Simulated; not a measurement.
# C3H6O2: a spread of methods and bases

How do the results and run time of C3H6O2 respond when the settings are drawn wide?

Program: an electronic-structure code, Gaussian basis. Level of theory: the settings change from run to run. These are calculated values, not measurements.

**1. The molecule**

An earlier PBE0-D4 in a triple-zeta def2 set relaxation fixed the geometry.

SMILES `CC=C(O)O`, 11 atoms, charge 0, spin multiplicity 1.

Atoms are counted from 1 here; the program's logs count them from 0.

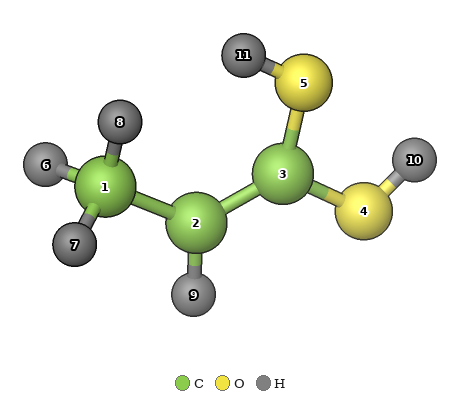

The geometry (carbon green, oxygen yellow, hydrogen grey); atoms are numbered from 1 in the order of the file.

**2. wB97X/def2-mTZVPP**

Options: charge +1, multiplicity 2, coordinates scaled by 1.25, a grid of angular degree 23.

File in.yaml:

```yaml
crystal:
  periodic: [false, false, false]
  atoms:
    - {symbol: C, position_ang: [-1.223237, -0.649618, 1.300393]}
    - {symbol: C, position_ang: [0.413376, 0.099434, 0.812603]}
    - {symbol: C, position_ang: [0.874591, 0.460046, -0.744816]}
    - {symbol: O, position_ang: [2.347849, 1.178823, -1.114753]}
    - {symbol: O, position_ang: [-0.023683, 0.192385, -2.155942]}
    - {symbol: H, position_ang: [-1.101022, -1.947703, 1.719586]}
    - {symbol: H, position_ang: [-1.799262, 0.047054, 2.326324]}
    - {symbol: H, position_ang: [-2.142438, -0.644947, 0.284831]}
    - {symbol: H, position_ang: [1.315393, 0.380877, 1.780802]}
    - {symbol: H, position_ang: [2.454141, 1.205779, -2.312923]}
    - {symbol: H, position_ang: [-1.034082, -0.393258, -1.870357]}
basis:
  gaussian: {orbitals: def2-mTZVPP, final_grid: {core_spheres: 8, valence_spheres: 7, degree: 23}}
total_charge: 1
magnetization: {spin_polarized: true, initial_magnetization: 1}
hamiltonian: {xc: {name: wB97X}}
```

Started as:

```sh
$ dft run in.yaml --threads 4 --pin off --events-out ev --progress --plain --max-ram 10444MiB
```

The program printed:

```text
Functional definition: wB97X
  name "wB97X"
  cite "Chai & Head-Gordon, J. Chem. Phys. 128, 084106 (2008) doi:10.1063/1.2834918"
  cite "Becke, J. Chem. Phys. 107, 8554 (1997) doi:10.1063/1.475007"
  parameter omega = 0.3/bohr
  parameter cx = 0.157706
  parameter cx1 = 0.726479
  parameter cx2 = 1.04760
  parameter cx3 = -5.70635
  parameter cx4 = 13.2794
  parameter css1 = -4.33879
  parameter css2 = 18.2308
  parameter css3 = -31.7430
  parameter css4 = 17.2901
  parameter cos1 = 2.37031
  parameter cos2 = -11.3995
  parameter cos3 = 6.58405
  parameter cos4 = -3.78132
  # The coefficients of nought are those of the uniform gas.
  exchange = spin_sum(e_x_unif_sr(omega)*poly(b97_u_x, 1 - cx, cx1, cx2, cx3, cx4)) + cx*exact_x_sr(omega)
      + exact_x_lr(omega)
  correlation = spin_sum(e_c_pw_same_spin*poly(b97_u_same, 1, css1, css2, css3, css4))
      + integral(e_c_pw_opposite_spin*poly(b97_u_opposite, 1, cos1, cos2, cos3, cos4))
1202 factors; their error is unknown
303 factors; integrals over basis functions are off by at most 1.2e-5 eV
mean field evaluation 1: about -7271.7110 eV, gradient 5.6e1 eV
mean field evaluation 2: about -7251.0760 eV, gradient 9.3e1 eV
mean field evaluation 4: about -7283.3447 eV, gradient 2.7e0 eV
mean field evaluation 8: about -7283.4100 eV, gradient 2.6e-1 eV
mean field evaluation 16: about -7283.3984 eV, gradient 6.1e-3 eV
mean field -7283.39835365 eV, -267.6599526320 hartree, gradient 8.4e-5 eV, S^2 0.757570; 0 other end points of the search recorded, 0 dependent functions left out
reference -7283.39833091 eV, -267.6599517961 hartree; 20, 19 occupied and 115, 116 virtual orbitals, 1202 factors
Total energy: -7283.39833091 eV, -267.6599517961 hartree
```

Wall time 2.4 s (4 threads of Arm Neoverse V1, shared host); peak memory 0.38 GiB.

⟨S²⟩ 0.758.

**3. RPA/6-31++G****

Options: multiplicity 3, restricted open-shell orbitals, the search for lower states set to full.

File in.yaml:

```yaml
crystal:
  periodic: [false, false, false]
  atoms:
    - {symbol: C, position_ang: [-0.978589, -0.519694, 1.040314]}
    - {symbol: C, position_ang: [0.330700, 0.079548, 0.650082]}
    - {symbol: C, position_ang: [0.699673, 0.368037, -0.595853]}
    - {symbol: O, position_ang: [1.878279, 0.943058, -0.891802]}
    - {symbol: O, position_ang: [-0.018946, 0.153908, -1.724754]}
    - {symbol: H, position_ang: [-0.880818, -1.558162, 1.375669]}
    - {symbol: H, position_ang: [-1.439410, 0.037644, 1.861059]}
    - {symbol: H, position_ang: [-1.713951, -0.515957, 0.227865]}
    - {symbol: H, position_ang: [1.052315, 0.304701, 1.424642]}
    - {symbol: H, position_ang: [1.963313, 0.964623, -1.850338]}
    - {symbol: H, position_ang: [-0.827266, -0.314607, -1.496286]}
basis:
  gaussian: {orbitals: "6-31++G**"}
magnetization: {spin_polarized: false, initial_magnetization: 2}
hamiltonian: {xc: {name: HF}}
correlation: {method: rpa}
scf: {lower_state_search: full}
```

The command is unchanged.

The program printed, cut to the lines that bear on the results:

```text
Functional definition: HF
  name "HF"
  cite "Fock, Z. Phys. 61, 126 (1930) doi:10.1007/BF01340294"
  parent pbe
[...]
1177 factors; integrals over basis functions are off by at most 1.3e-3 eV
[...]
mean field -7256.29607376 eV, -266.6639622166 hartree, gradient 2.5e-6 eV, S^2 2.000000; 19 other end points of the search recorded, 0 dependent functions left out
[...]
5 core orbitals not correlated: weight in the atoms' cores, before any rotation towards them, 1.000 or more for the frozen orbitals, at most 0.000 for the correlated occupied ones
reference -7256.29607376 eV, -266.6639622166 hartree; 16, 14 occupied and 110, 112 virtual orbitals, 1177 factors
Total energy: -7279.75228421 eV, -267.5259620515 hartree
```

Run time: 15 s. Hardware: 4 threads of Arm Neoverse V1, shared host; peak memory 0.36 GiB.

**4. PBEsol/def2-mTZVP**

Options: D3(BJ) dispersion, high accuracy.

in.yaml, as its differences from that of step 3:

```diff
@@ -15,6 +15,5 @@
 basis:
-  gaussian: {orbitals: "6-31++G**"}
-magnetization: {spin_polarized: false, initial_magnetization: 2}
-hamiltonian: {xc: {name: HF}}
-correlation: {method: rpa}
-scf: {lower_state_search: full}
+  gaussian: {orbitals: def2-mTZVP}
+hamiltonian: {xc: {name: PBEsol}, dispersion: d3bj}
+accuracy: high
+output: {forces: true}
```

Same command.

The program printed, cut to the lines that bear on the results:

```text
Functional definition: PBEsol
  name "PBEsol"
  cite "Perdew et al., Phys. Rev. Lett. 100, 136406 (2008) doi:10.1103/PhysRevLett.100.136406"
  cite "Perdew, Burke & Ernzerhof, Phys. Rev. Lett. 77, 3865 (1996) doi:10.1103/PhysRevLett.77.3865"
  parent pbesol
[...]
2557 factors; integrals over basis functions are off by at most 5.7e-9 eV
[...]
mean field -7268.89966328 eV, -267.1271355882 hartree, gradient 4.0e-8 eV, S^2 0.000000; 0 other end points of the search recorded, 0 dependent functions left out
[...]
reference -7268.89966693 eV, -267.1271357224 hartree; 20, 20 occupied and 103, 103 virtual orbitals, 2557 factors
Total energy: -7268.96719528 eV, -267.1296173437 hartree
Atom 0 at    -0.978589    -0.519694     1.040314 Å, force     0.363028     0.148097    -0.067158 eV/Å
Atom 1 at     0.330700     0.079548     0.650082 Å, force    -0.383853    -0.192143     0.273429 eV/Å
Atom 2 at     0.699673     0.368037    -0.595853 Å, force     0.021967     0.009274    -0.077035 eV/Å
Atom 3 at     1.878279     0.943058    -0.891802 Å, force     0.349403     0.192304     0.686172 eV/Å
Atom 4 at    -0.018946     0.153908    -1.724754 Å, force     0.430847     0.332461    -0.588404 eV/Å
Atom 5 at    -0.880818    -1.558162     1.375669 Å, force     0.007289    -0.329146     0.108512 eV/Å
Atom 6 at    -1.439410     0.037644     1.861059 Å, force    -0.164494     0.161830     0.256289 eV/Å
Atom 7 at    -1.713951    -0.515957     0.227865 Å, force    -0.260815    -0.002780    -0.266485 eV/Å
Atom 8 at     1.052315     0.304701     1.424642 Å, force     0.255574     0.074524     0.296464 eV/Å
Atom 9 at     1.963313     0.964623    -1.850338 Å, force     0.081843     0.021371    -0.807998 eV/Å
Atom 10 at    -0.827266    -0.314607    -1.496286 Å, force    -0.700789    -0.415793     0.186214 eV/Å
Dipole moment:    -0.257940    -0.159004    -0.166881 e Å
```

Wall time 4.3 s (4 threads of Arm Neoverse V1, shared host); peak memory 0.38 GiB.

Largest force 0.836 eV/Å, dipole 1.66 D.

**5. BHLYP/cc-pVTZ-DK**

Set apart from the defaults: finite nuclei, the search for lower states set to off.

in.yaml, as its differences from that of step 4:

```diff
@@ -15,5 +15,5 @@
 basis:
-  gaussian: {orbitals: def2-mTZVP}
-hamiltonian: {xc: {name: PBEsol}, dispersion: d3bj}
-accuracy: high
+  gaussian: {orbitals: cc-pVTZ-DK, nuclear_model: gaussian}
+hamiltonian: {xc: {name: BHLYP}}
+scf: {lower_state_search: off}
 output: {forces: true}
```

Launched as before.

The program printed, cut to the lines that bear on the results:

```text
Functional definition: BHLYP
  name "BHLYP"
  cite "Becke, J. Chem. Phys. 98, 1372 (1993) doi:10.1063/1.464304"
  cite "Becke, Phys. Rev. A 38, 3098 (1988) doi:10.1103/PhysRevA.38.3098"
  cite "Lee, Yang & Parr, Phys. Rev. B 37, 785 (1988) doi:10.1103/PhysRevB.37.785"
[...]
1317 factors; their error is unknown
[...]
mean field -7305.12204713 eV, -268.4582836426 hartree, gradient 5.2e-6 eV, S^2 0.000000; 0 other end points of the search recorded, 0 dependent functions left out
[...]
reference -7305.12220188 eV, -268.4582893293 hartree; 20, 20 occupied and 214, 214 virtual orbitals, 1317 factors
Total energy: -7305.12220188 eV, -268.4582893293 hartree
Relativity: scalar
Atom 0 at    -0.978589    -0.519694     1.040314 Å, force    -0.299995    -0.129004     0.110061 eV/Å
Atom 1 at     0.330700     0.079548     0.650082 Å, force     0.385352     0.198191    -0.388740 eV/Å
Atom 2 at     0.699673     0.368037    -0.595853 Å, force    -0.078651    -0.047557     0.377645 eV/Å
Atom 3 at     1.878279     0.943058    -0.891802 Å, force    -0.235331    -0.135931    -0.530504 eV/Å
Atom 4 at    -0.018946     0.153908    -1.724754 Å, force    -0.331445    -0.248189     0.435540 eV/Å
Atom 5 at    -0.880818    -1.558162     1.375669 Å, force    -0.021655     0.302024    -0.094002 eV/Å
Atom 6 at    -1.439410     0.037644     1.861059 Å, force     0.140641    -0.157678    -0.233333 eV/Å
Atom 7 at    -1.713951    -0.515957     0.227865 Å, force     0.215445    -0.002914     0.232112 eV/Å
Atom 8 at     1.052315     0.304701     1.424642 Å, force    -0.237571    -0.071588    -0.255258 eV/Å
Atom 9 at     1.963313     0.964623    -1.850338 Å, force    -0.011274     0.008460     0.548786 eV/Å
Atom 10 at    -0.827266    -0.314607    -1.496286 Å, force     0.474484     0.284185    -0.202307 eV/Å
Dipole moment:    -0.263262    -0.164088    -0.170436 e Å
Checks for a lower state left out: stability, starts, cluster_reference, orbital_swaps, neighbouring_geometries, increment
```

Wall time 3 s (4 threads of Arm Neoverse V1, shared host); peak memory 0.59 GiB.

Largest force 0.601 eV/Å, dipole 1.70 D.

**6. wPBEh/aug-pcseg-2**

Set apart from the defaults: charge +1, multiplicity 2, restricted open-shell orbitals, atoms shaken by 0.03 Å.

File in.yaml:

```yaml
crystal:
  periodic: [false, false, false]
  atoms:
    - {symbol: C, position_ang: [-0.962981, -0.519516, 1.049344]}
    - {symbol: C, position_ang: [0.374882, 0.073994, 0.617831]}
    - {symbol: C, position_ang: [0.698119, 0.337043, -0.580438]}
    - {symbol: O, position_ang: [1.907882, 0.969338, -0.889070]}
    - {symbol: O, position_ang: [-0.039243, 0.093477, -1.690618]}
    - {symbol: H, position_ang: [-0.860197, -1.553703, 1.326647]}
    - {symbol: H, position_ang: [-1.483993, 0.107158, 1.789071]}
    - {symbol: H, position_ang: [-1.697704, -0.512427, 0.190127]}
    - {symbol: H, position_ang: [1.066102, 0.381791, 1.469108]}
    - {symbol: H, position_ang: [1.957180, 0.926946, -1.799447]}
    - {symbol: H, position_ang: [-0.805355, -0.320566, -1.508772]}
basis:
  gaussian: {orbitals: aug-pcseg-2}
total_charge: 1
magnetization: {spin_polarized: false, initial_magnetization: 1}
hamiltonian: {xc: {name: wPBEh}}
```

Same command.

The program printed, cut to the lines that bear on the results:

```text
Functional definition: wPBEh
  name "wPBEh"
  cite "Heyd, Scuseria & Ernzerhof, J. Chem. Phys. 118, 8207 (2003) doi:10.1063/1.1564060"
  cite "Krukau, Vydrov, Izmaylov & Scuseria, J. Chem. Phys. 125, 224106 (2006) doi:10.1063/1.2404663"
  cite "Heyd & Scuseria, J. Chem. Phys. 120, 7274 (2004) doi:10.1063/1.1668634"
  cite "Ernzerhof & Perdew, J. Chem. Phys. 109, 3313 (1998) doi:10.1063/1.476928"
  cite "Perdew, Burke & Ernzerhof, Phys. Rev. Lett. 77, 3865 (1996) doi:10.1103/PhysRevLett.77.3865"
  parent pbe
[...]
1368 factors; their error is unknown
179 factors; integrals over basis functions are off by at most 2.2e-6 eV
[...]
mean field -7288.69272808 eV, -267.8545173034 hartree, gradient 6.6e-5 eV, S^2 0.750000; 0 other end points of the search recorded, 0 dependent functions left out
reference -7288.69277721 eV, -267.8545191089 hartree; 20, 19 occupied and 348, 349 virtual orbitals, 1368 factors
Total energy: -7288.69277721 eV, -267.8545191089 hartree
```

Wall time 11 s (4 threads of Arm Neoverse V1, shared host); peak memory 1 GiB.

(Part 1 of 2 ends here.)
